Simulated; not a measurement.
# P_Al (+2) in a 72-atom cell of AlPO4 (P3_121)

One charge state (+2) of a antisite in AlPO4 (P3_121), run in a cell of 72 host atoms with 1 Al taken out and 1 P put in.

Calculated with an electronic-structure code; plane-wave PAW DFT, PBEsol; relaxation and single points of a defect supercell at fixed charge in a uniform background.

### 1. Starting point

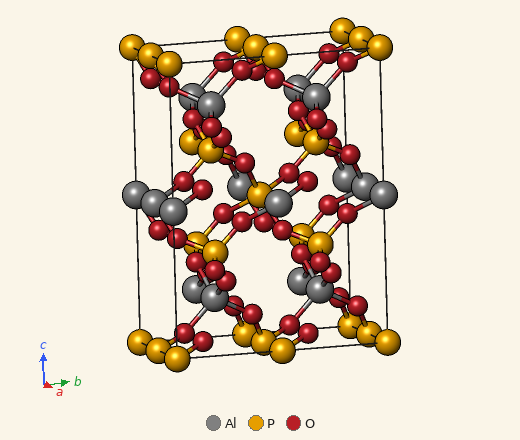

The starting structure, seen slightly off an axis (aluminium grey, phosphorus orange, oxygen red). Bonds to atoms that aren't drawn are left out. Some periodic images of atoms are drawn too.

The cell holds 72 atoms: 11 Al, 13 P and 48 O. Its edges and angles: a = 9.958 Å, b = 9.958 Å, c = 11.022 Å, α = 90.0°, β = 90.0°, γ = 120.0°. It derives from AlPO4 (space group P3_121). Nearest the centre at fractional (0.734, 0.500, 0.333): P55 at 0.00 Å, O52 at 1.74 Å, O67 at 1.74 Å, O65 at 1.75 Å, O44 at 1.75 Å, P41 at 3.11 Å, P60 at 3.11 Å, P23 at 3.11 Å. The cell carries charge +2.

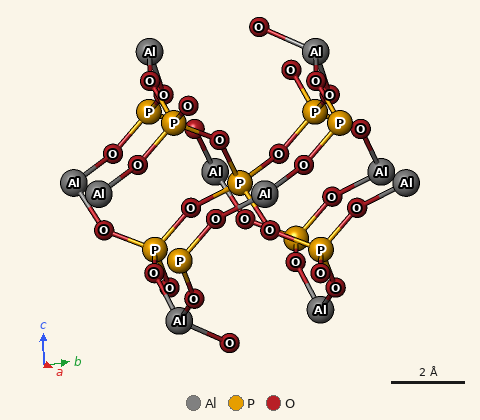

The atoms within 5 Å of the centre.

Known beforehand: the electronic dielectric constant, (2.41, 2.41, 2.45), and the static one, 4.71, from a response run on this crystal (DFPT, PBEsol) at that run's own cell.

The cell's shortest repeat is 10.0 Å.

### 2. Relaxing the atoms, PBEsol

Each atom starts 0.05 Å or so off its site in a random direction: a symmetric start keeps its symmetry, and would miss off-centre moves and Jahn–Teller distortions. Forces are taken at one point at (¼, ¼, ¼). The cell holds 2 electrons fewer than the neutral one, with a uniform background that keeps it neutral on the whole.

The input, qp2.relax/input.yaml:

```yaml
crystal:
  lattice:
    - [9.957685, 6.0e-08, 0.0]
    - [-4.97884255, 8.62360814, 0.0]
    - [0.0, 0.0, 11.02217119]
  atoms:
    - { symbol: Al, position: [0.23358586, 0.0, 0.33333333] }
    - { symbol: Al, position: [0.0, 0.23358586, 0.66666667] }
    - { symbol: Al, position: [0.26641414, 0.26641414, 0.0] }
    - { symbol: P, position: [0.23366027, 0.0, 0.83333333] }
    - { symbol: P, position: [0.0, 0.23366027, 0.16666667] }
    - { symbol: P, position: [0.26633973, 0.26633973, 0.5] }
    - { symbol: O, position: [0.12864731, 0.20722959, 0.11620082] }
    - { symbol: O, position: [0.29277041, 0.42141772, 0.44953416] }
    - { symbol: O, position: [0.07858228, 0.37135269, 0.78286749] }
    - { symbol: O, position: [0.42141772, 0.29277041, 0.55046584] }
    - { symbol: O, position: [0.37135269, 0.07858228, 0.21713251] }
    - { symbol: O, position: [0.20722959, 0.12864731, 0.88379918] }
    - { symbol: O, position: [0.20768201, 0.14553231, 0.3975139] }
    - { symbol: O, position: [0.35446769, 0.0621497, 0.73084723] }
    - { symbol: O, position: [0.4378503, 0.29231799, 0.06418056] }
    - { symbol: O, position: [0.0621497, 0.35446769, 0.26915277] }
    - { symbol: O, position: [0.29231799, 0.4378503, 0.93581944] }
    - { symbol: O, position: [0.14553231, 0.20768201, 0.6024861] }
    - { symbol: Al, position: [0.23358586, 0.5, 0.33333333] }
    - { symbol: Al, position: [0.0, 0.73358586, 0.66666667] }
    - { symbol: Al, position: [0.26641414, 0.76641414, 0.0] }
    - { symbol: P, position: [0.23366027, 0.5, 0.83333333] }
    - { symbol: P, position: [0.0, 0.73366027, 0.16666667] }
    - { symbol: P, position: [0.26633973, 0.76633973, 0.5] }
    - { symbol: O, position: [0.12864731, 0.70722959, 0.11620082] }
    - { symbol: O, position: [0.29277041, 0.92141772, 0.44953416] }
    - { symbol: O, position: [0.07858228, 0.87135269, 0.78286749] }
    - { symbol: O, position: [0.42141772, 0.79277041, 0.55046584] }
    - { symbol: O, position: [0.37135269, 0.57858228, 0.21713251] }
    - { symbol: O, position: [0.20722959, 0.62864731, 0.88379918] }
    - { symbol: O, position: [0.20768201, 0.64553231, 0.3975139] }
    - { symbol: O, position: [0.35446769, 0.5621497, 0.73084723] }
    - { symbol: O, position: [0.4378503, 0.79231799, 0.06418056] }
    - { symbol: O, position: [0.0621497, 0.85446769, 0.26915277] }
    - { symbol: O, position: [0.29231799, 0.9378503, 0.93581944] }
    - { symbol: O, position: [0.14553231, 0.70768201, 0.6024861] }
    - { symbol: Al, position: [0.73358586, 0.0, 0.33333333] }
    - { symbol: Al, position: [0.5, 0.23358586, 0.66666667] }
    - { symbol: Al, position: [0.76641414, 0.26641414, 0.0] }
    - { symbol: P, position: [0.73366027, 0.0, 0.83333333] }
    - { symbol: P, position: [0.5, 0.23366027, 0.16666667] }
    - { symbol: P, position: [0.76633973, 0.26633973, 0.5] }
    - { symbol: O, position: [0.62864731, 0.20722959, 0.11620082] }
    - { symbol: O, position: [0.79277041, 0.42141772, 0.44953416] }
    - { symbol: O, position: [0.57858228, 0.37135269, 0.78286749] }
    - { symbol: O, position: [0.92141772, 0.29277041, 0.55046584] }
    - { symbol: O, position: [0.87135269, 0.07858228, 0.21713251] }
    - { symbol: O, position: [0.70722959, 0.12864731, 0.88379918] }
    - { symbol: O, position: [0.70768201, 0.14553231, 0.3975139] }
    - { symbol: O, position: [0.85446769, 0.0621497, 0.73084723] }
    - { symbol: O, position: [0.9378503, 0.29231799, 0.06418056] }
    - { symbol: O, position: [0.5621497, 0.35446769, 0.26915277] }
    - { symbol: O, position: [0.79231799, 0.4378503, 0.93581944] }
    - { symbol: O, position: [0.64553231, 0.20768201, 0.6024861] }
    - { symbol: P, position: [0.73358586, 0.5, 0.33333333] }
    - { symbol: Al, position: [0.5, 0.73358586, 0.66666667] }
    - { symbol: Al, position: [0.76641414, 0.76641414, 0.0] }
    - { symbol: P, position: [0.73366027, 0.5, 0.83333333] }
    - { symbol: P, position: [0.5, 0.73366027, 0.16666667] }
    - { symbol: P, position: [0.76633973, 0.76633973, 0.5] }
    - { symbol: O, position: [0.62864731, 0.70722959, 0.11620082] }
    - { symbol: O, position: [0.79277041, 0.92141772, 0.44953416] }
    - { symbol: O, position: [0.57858228, 0.87135269, 0.78286749] }
    - { symbol: O, position: [0.92141772, 0.79277041, 0.55046584] }
    - { symbol: O, position: [0.87135269, 0.57858228, 0.21713251] }
    - { symbol: O, position: [0.70722959, 0.62864731, 0.88379918] }
    - { symbol: O, position: [0.70768201, 0.64553231, 0.3975139] }
    - { symbol: O, position: [0.85446769, 0.5621497, 0.73084723] }
    - { symbol: O, position: [0.9378503, 0.79231799, 0.06418056] }
    - { symbol: O, position: [0.5621497, 0.85446769, 0.26915277] }
    - { symbol: O, position: [0.79231799, 0.9378503, 0.93581944] }
    - { symbol: O, position: [0.64553231, 0.70768201, 0.6024861] }
  host:
    repeats: [2, 2, 1]
    atoms:
      - { symbol: Al, position: [0.46717172, 0.0, 0.33333333] }
      - { symbol: Al, position: [0.0, 0.46717172, 0.66666667] }
      # ... 16 more atoms of the perfect host
total_charge: 2
basis:
  ecutwfc: 420
  xc_grid: 2
hamiltonian:
  xc: pbesol
kpoints:
  mp_grid: { grid: [1, 1, 1], shift: [0.25, 0.25, 0.25] }
scf:
  occupations: { method: fixed }
  max_iter: 100
output:
  forces: true
  charged_corrections:
    epsilon: [2.41, 2.41, 2.45]
    static_epsilon: 4.71
    defect_position: [0.733586, 0.5, 0.333333]
relax:
  f_tol: 0.02
  max_steps: 80
  random_displacement: { amplitude: 0.05, seed: 3027 }
checkpoint:
  write: "../qp2.relax.run"
  compress: false
  write_wavefunctions: true
  write_every: 100000
```

Launch:

```console
$ dft run input.yaml --threads 4 --pin off --max-ram 7536MiB --backend cpu --events-out ev --progress --plain --runs-dir out
```

Numbers of over 12 decimals in the logs are rounded to 6 here.

Log:

```text
[... repeated set-up lines and file paths are left out, and long positions are rounded to six places ...]
Engine: dft, x86_64-unknown-linux-gnu
Pseudopotentials: kind: paw
Pseudopotential: Al, paw, valence charge 3, recommended cutoff 420 eV (normal), Al.paw
Pseudopotential: P, paw, valence charge 5, recommended cutoff 420 eV (normal), P.paw
Pseudopotential: O, paw, valence charge 6, recommended cutoff 420 eV (normal), O.paw
Functional definition: PBEsol
  exchange = pbesol_x
  correlation = pbesol_c
Crystal: 72 atoms, lattice volume = 946.487 Å³
Basis set: ecut = 420 eV, 18493 PW (Γ), exchange–correlation on 144×144×150 points (8 copies of the dense FFT grid, shifted against one another)
Bands: 264, of which v1, the nominal top of the filled ones, is band 192 counted from 1 (191 counted from 0)
Symmetry: 1 space group operations
k-points: 1
Non-local potential: Al, projectors of the file, l = 0: 2, l = 1: 2, l = 2: 1
Non-local potential: P, projectors of the file, l = 0: 2, l = 1: 2, l = 2: 2
Non-local potential: O, projectors of the file, l = 0: 2, l = 1: 2, l = 2: 1
PAW form: soft (Blöchl's): semilocal exchange-correlation on the pseudo side does not see the compensation charge
PAW frozen core: Al, regenerated for the run's functional, and the local potential with it (the file was generated under x = pbe(κ = 0.804, μ = 0.219515), c = pbe(β = 0.066725))
PAW frozen core: P, regenerated for the run's functional, and the local potential with it (the file was generated under x = pbe(κ = 0.804, μ = 0.219515), c = pbe(β = 0.066725))
PAW frozen core: O, regenerated for the run's functional, and the local potential with it (the file was generated under x = pbe(κ = 0.804, μ = 0.219515), c = pbe(β = 0.066725))
PAW one-centre angular grid: Al, 110 points (default); XC on 64 Gauss nodes
PAW one-centre angular grid: P, 110 points (default); XC on 64 Gauss nodes
PAW one-centre angular grid: O, 110 points (default); XC on 64 Gauss nodes
Initial density: superposition of atomic densities (neutral atoms scaled as one to the charged cell's electrons: chi_scale 0, normalization atom), corrected by the library's trained network
Initial wavefunctions: pseudopotential atomic-orbital guess
Functional: x = pbesol(κ = 0.804, μ = 0.123457), c = pbesol(β = 0.046)
SCF iter   1: F=—  HF=-42380.641101 eV  |F-HF|=—  |Δ(HF+E_count)|=         —  Δρ=1.38e-2  dr2=4.46e0  ethr=1.77e-3  ⟨swp⟩=6.0  Hψ=964  notcnv=0  defer=70
preconditioner: auto → Resta (q_TF=auto, 2.347 Å⁻¹)  ε∞=3.0  [insulator: Δε(μ)=2.438 eV  Ē_g=16.646 eV  n_scr=212 (ndim 8)  ℏωp=23.7 eV  f_vac=0.129  ε∞_Penn≈3.0]
SCF iter   2: F=—  HF=-42379.319979 eV  |F-HF|=—  |Δ(HF+E_count)|=    1.32e0  Δρ=6.68e-3  dr2=7.60e-1  ethr=1.16e-3  ⟨swp⟩=4.0  Hψ=425  notcnv=0  defer=70
SCF iter   3: F=—  HF=-42379.046907 eV  |F-HF|=—  |Δ(HF+E_count)|=   2.73e-1  Δρ=2.77e-3  dr2=9.35e-2  ethr=1.98e-4  ⟨swp⟩=4.0  Hψ=470  notcnv=0  defer=70
SCF iter   4: F=—  HF=-42379.022524 eV  |F-HF|=—  |Δ(HF+E_count)|=   2.44e-2  Δρ=2.09e-3  dr2=3.77e-2  ethr=2.44e-5  ⟨swp⟩=4.0  Hψ=394  notcnv=0  defer=70
SCF iter   5: F=—  HF=-42379.020407 eV  |F-HF|=—  |Δ(HF+E_count)|=   2.12e-3  Δρ=1.15e-3  dr2=1.96e-2  ethr=9.81e-6  ⟨swp⟩=4.0  Hψ=467  notcnv=0  defer=70
SCF iter   6: F=—  HF=-42379.016679 eV  |F-HF|=—  |Δ(HF+E_count)|=   3.73e-3  Δρ=4.63e-4  dr2=5.55e-3  ethr=5.11e-6  ⟨swp⟩=3.0  Hψ=345  notcnv=0  defer=70
SCF iter   7: F=—  HF=-42379.014626 eV  |F-HF|=—  |Δ(HF+E_count)|=   2.05e-3  Δρ=4.01e-4  dr2=2.95e-3  ethr=1.45e-6  ⟨swp⟩=2.0  Hψ=292  notcnv=0  defer=70
SCF iter   8: F=—  HF=-42379.014483 eV  |F-HF|=—  |Δ(HF+E_count)|=   1.43e-4  Δρ=9.96e-5  dr2=1.31e-4  ethr=7.67e-7  ⟨swp⟩=1.0  Hψ=196  notcnv=0  defer=70
SCF iter   9: F=—  HF=-42379.014473 eV  |F-HF|=—  |Δ(HF+E_count)|=   1.02e-5  Δρ=3.99e-5  dr2=2.17e-5  ethr=3.41e-8  ⟨swp⟩=2.0  Hψ=386  notcnv=0  defer=70
SCF iter  10: F=-42379.014470 eV  HF=-42379.014476 eV  |F-HF|=6.71e-6  |Δ(HF+E_count)|=   3.16e-6  Δρ=2.32e-5  dr2=9.69e-6  ethr=2.60e-9  ⟨swp⟩=5.0  Hψ=797  notcnv=0
SCF 1 converged in 10 iterations: F = -42379.014470 eV  dr2 = 9.69e-6
  greatest PAW one-centre occupation: 0.867 electrons in one spin orbital (limit 2), on the O atom at site 65 (counted from 0), in its partial waves of l = 0
relax step   1: F+E_penalty+E_count = -42379.01446955 eV  Δ(F+E_penalty+E_count) = +0.000e0 eV  max|allowed force component| = 1.015e1 eV/Å  Δτ_max = 0.0000 Å  (10 SCF iters, dr2 threshold 1.00e-5 eV, accepted)
[... the SCF cycles and remarks between the steps are left out from here to the last step ...]
relax step   2: F+E_penalty+E_count = -42382.50539731 eV  Δ(F+E_penalty+E_count) = -3.491e0 eV  max|allowed force component| = 6.814e0 eV/Å  Δτ_max = 0.0909 Å  (6 SCF iters, dr2 threshold 1.00e-4 eV, accepted)
relax step   3: F+E_penalty+E_count = -42385.79397745 eV  Δ(F+E_penalty+E_count) = -3.289e0 eV  max|allowed force component| = 1.773e0 eV/Å  Δτ_max = 0.2000 Å  (7 SCF iters, dr2 threshold 1.00e-4 eV, accepted)
relax step   4: F+E_penalty+E_count = -42386.03323965 eV  Δ(F+E_penalty+E_count) = -2.393e-1 eV  max|allowed force component| = 1.395e-1 eV/Å  Δτ_max = 0.0785 Å  (6 SCF iters, dr2 threshold 1.00e-4 eV, accepted)
relax step   5: F+E_penalty+E_count = -42386.04544993 eV  Δ(F+E_penalty+E_count) = -1.221e-2 eV  max|allowed force component| = 1.019e-1 eV/Å  Δτ_max = 0.0621 Å  (7 SCF iters, dr2 threshold 1.22e-6 eV, accepted)
relax step   6: F+E_penalty+E_count = -42386.04840443 eV  Δ(F+E_penalty+E_count) = -2.955e-3 eV  max|allowed force component| = 1.569e-2 eV/Å  Δτ_max = 0.0180 Å  (6 SCF iters, dr2 threshold 6.50e-7 eV, accepted)
iter 1 solved again at ethr=7.59e-11 eV; its pass at ethr=3.10e-3 eV (dr2=2.92e-7 eV) is discarded
SCF iter   1: F=—  HF=-42386.048399 eV  |F-HF|=—  |Δ(HF+E_count)|=         —  Δρ=6.18e-6  dr2=2.90e-7  ethr=7.59e-11  ⟨swp⟩=1.0  Hψ=601  notcnv=0  defer=70
SCF iter   2: F=-42386.048405 eV  HF=-42386.048404 eV  |F-HF|=8.23e-8  |Δ(HF+E_count)|=   5.04e-6  Δρ=2.19e-6  dr2=5.92e-8  ethr=2.60e-11  ⟨swp⟩=3.0  Hψ=931  notcnv=0
SCF 7 converged in 2 iterations: F = -42386.048405 eV  dr2 = 5.92e-8
relax step   7: F+E_penalty+E_count = -42386.04840454 eV  Δ(F+E_penalty+E_count) = -1.140e-7 eV  max|allowed force component| = 1.568e-2 eV/Å  Δτ_max = 0.0000 Å  (2 SCF iters, accepted)
NSCF: frozen V_eff on 1 k-points
the band table was solved once a step of the walk had ended and its energy, with any forces and stress, was formed, with the checks that follow a solve (1420 applications of the Hamiltonian). They found nothing against the state; [...]
SCF converged after 2 iterations
Free energy (F): -42386.048405 eV
Harris-Foulkes:  -42386.048404 eV  (|F-HF|=8.23e-8)
Internal energy: -42386.048405 eV  (E = F + TS)
E sigma→0 (E₀):  -42386.048405 eV
Fermi energy:    2.212543 eV
--- Per-component energies (eV) ---
  E_band       = -1936.485258
  E_kinetic    = 9793.886304
  E_local      = -25188.357080  (includes V_loc(G=0)·N_el)
  E_nonlocal   = 2826.092133
  E_hartree    = 9071.495210
  E_xc         = -4734.961975
  E_vxc        = -5610.344441  (∫ρ·V_xc dr)
  E_paw        = -19558.139170  (= ΣΔE_a)
  E_vpaw       = -1900.873994  (= ΣTr[D̂ρ^β])
  E_aug_tail   = 0.121401  (compensation charges beyond the density's cutoff)
  E_ewald      = -14598.688825
  E_core_change = 2.503598  (= ΣΔE_core)
  E_smearing   = -0.000000  (= −TS)
  E_closure    = -0.000000  (closes the sum)
  E_deformation_potential = 22.530101  (in the stress; not in F)
  Σ components = -42386.048405   (vs F -42386.048405, Δ=0.00e0)
--- Forces (eV/Å), atoms counted from 1 ---
  atom   1  Al     0.00147992    -0.00491661     0.00053391
  atom   2  Al     0.00156007    -0.00709562    -0.01052112
  [... 20 atoms left out ...]
  atom  23  P     -0.00656501     0.00353330    -0.01547892
  [... 10 atoms left out ...]
  atom  34  O      0.00899186     0.00573082     0.00191166
  [... 6 atoms left out ...]
  atom  41  P      0.00420193     0.00059230    -0.00483263
  atom  42  P     -0.00649323    -0.00529950     0.01201924
  [... 1 atom left out ...]
  atom  44  O      0.00106539     0.00449622    -0.00015283
  [... 7 atoms left out ...]
  atom  52  O     -0.00156199    -0.00006488    -0.00015977
  [... 2 atoms left out ...]
  atom  55  P     -0.01567767    -0.00429965     0.00044776
  [... 4 atoms left out ...]
  atom  60  P      0.00329663    -0.00106053     0.00251871
  [... 4 atoms left out ...]
  atom  65  O      0.00166939    -0.00455073     0.00338952
  [... 1 atom left out ...]
  atom  67  O     -0.00183606     0.00425267     0.00155763
  [... 5 atoms left out ...]
  max |Σ_I F_I| component: 8.98e-5 eV/Å
--- Charged-cell corrections in eV (Makov–Payne, q = +2.000 e, ε = 4.710) ---
  F (periodic)     = -42386.048405  (uncorrected; the corrections below are reported, never added to it)
  E_corr1          = +1.762961  (monopole, q²α_M/2εL)
  F Makov-Payne    = -42384.285443  (F + E_corr1; no measured alignment; for a localised charge, not one spread in a band: unchecked)
  no potential alignment in this run, which stands beside a crystal: run the host's input off dft write-host-input, and read the two finished runs by dft place-levels (neither reads a slab, a wire or a sheet, whose cell leaves a vacuum)
--- Band table (eV) ---
  k-point 0: bands = ["-20.3419", "-18.9095", "-18.8712", "-18.8591", [... 256 left out ...] "13.3660", "13.4158", "13.4723", "13.5205"]
--- Relaxed structure (7 steps of the walk, 7 accepted, 0 SCFs on fresh bases) ---
  F+E_penalty+E_count = -42386.04840454 eV   max|allowed force component| = 1.568e-2 eV/Å
  atoms:
    - { symbol: Al, position: [0.240129, 0.007110, 0.340540] }
    - { symbol: Al, position: [-0.003260, 0.237582, 0.669325] }
    [... 20 atoms left out ...]
    - { symbol: P, position: [0.003803, 0.739306, 0.168810] }
    [... 10 atoms left out ...]
    - { symbol: O, position: [0.072531, 0.857715, 0.269788] }
    [... 6 atoms left out ...]
    - { symbol: P, position: [0.511418, 0.242215, 0.166077] }
    - { symbol: P, position: [0.764865, 0.261286, 0.496800] }
    [... 1 atom left out ...]
    - { symbol: O, position: [0.799447, 0.424410, 0.429100] }
    [... 7 atoms left out ...]
    - { symbol: O, position: [0.592323, 0.379619, 0.272234] }
    [... 2 atoms left out ...]
    - { symbol: P, position: [0.745434, 0.499904, 0.332683] }
    [... 4 atoms left out ...]
    - { symbol: P, position: [0.768872, 0.757302, 0.499431] }
    [... 4 atoms left out ...]
    - { symbol: O, position: [0.873922, 0.576072, 0.235599] }
    [... 1 atom left out ...]
    - { symbol: O, position: [0.711552, 0.619135, 0.393694] }
    [... 5 atoms left out ...]
```

It took 53 s on 4 threads of Intel Xeon 6975P-C (Granite Rapids), shared host; peak memory 1.7 GiB.

Relaxation path:

| step | energy less that of the first step (eV) | largest force component (eV/Å) |
| --- | --- | --- |
| 1 | 0.0000 | 10.1515 |
| 2 | -3.4909 | 6.8142 |
| 3 | -6.7795 | 1.7730 |
| 4 | -7.0188 | 0.1395 |
| 5 | -7.0310 | 0.1019 |
| 6 | -7.0339 | 0.0157 |
| 7 | -7.0339 | 0.0157 |

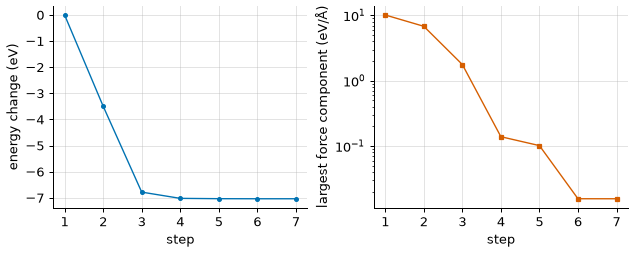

Energy and largest force along the relaxation.

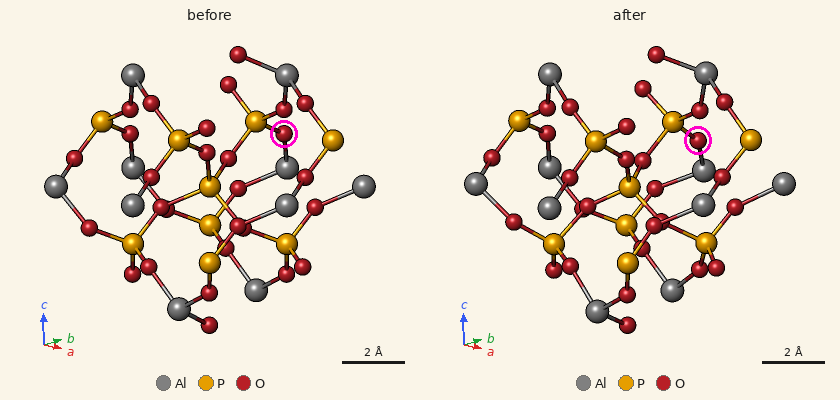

Before and after: the atoms that start within 5 Å of the centre. O62, which moves most, is ringed if it is among them.

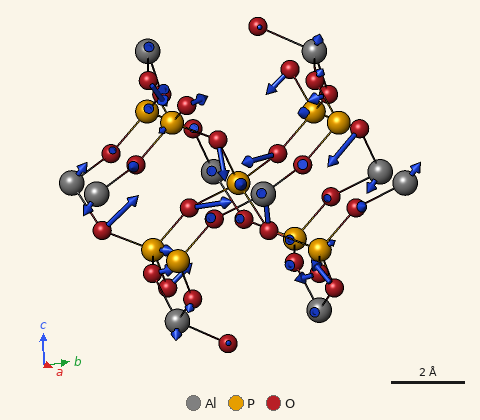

Displacements in the relaxation from the typed sites near the centre, exaggerated, the mean shift taken out; the longest in the cell stands for 0.30 Å.

The atoms that moved most (Å, from the sites as typed, ahead of the random displacement, the mean shift of all atoms taken out):

| atom | dx | dy | dz | length |
| --- | --- | --- | --- | --- |
| O62 | 0.105 | -0.200 | -0.200 | 0.302 |
| O11 | 0.100 | 0.195 | 0.194 | 0.293 |
| O67 | 0.175 | -0.228 | -0.036 | 0.290 |
| O52 | 0.180 | 0.217 | 0.040 | 0.285 |
| O54 | -0.131 | 0.115 | -0.149 | 0.230 |
| O44 | 0.057 | 0.026 | -0.220 | 0.228 |
| O69 | -0.127 | -0.102 | 0.147 | 0.219 |
| O65 | 0.043 | -0.022 | 0.209 | 0.215 |

The largest force component ends at 0.0157 eV/Å, within the tolerance of 0.02 eV/Å. The energy fell by 7.03 eV, counted from the randomly displaced start.

Neighbours of P55 at the end:

| atom | distance (Å) |
| --- | --- |
| O67 | 1.541 |
| O52 | 1.542 |
| O65 | 1.545 |
| O44 | 1.545 |
| P60 | 3.067 |
| P41 | 3.067 |
| P42 | 3.068 |
| P23 | 3.071 |

(Continued in part 2 of 2.)

[Logs are printed without paths, hosts, clocks, repeated set-up lines and the standing remarks that a program may print on its own settings, such as how far it seeks lower states.]

[Hosts, paths, dates, database ids (printed as entryN), source tags and the programs' standing remarks are cut or masked in the printed files.]

[A defect's name tells the site on which it was built; relaxed atoms can leave that site.]

[For some hosts the program warned that the k-mesh of the response run may be too coarse for force constants and the static dielectric constant; such warnings are not shown here.]
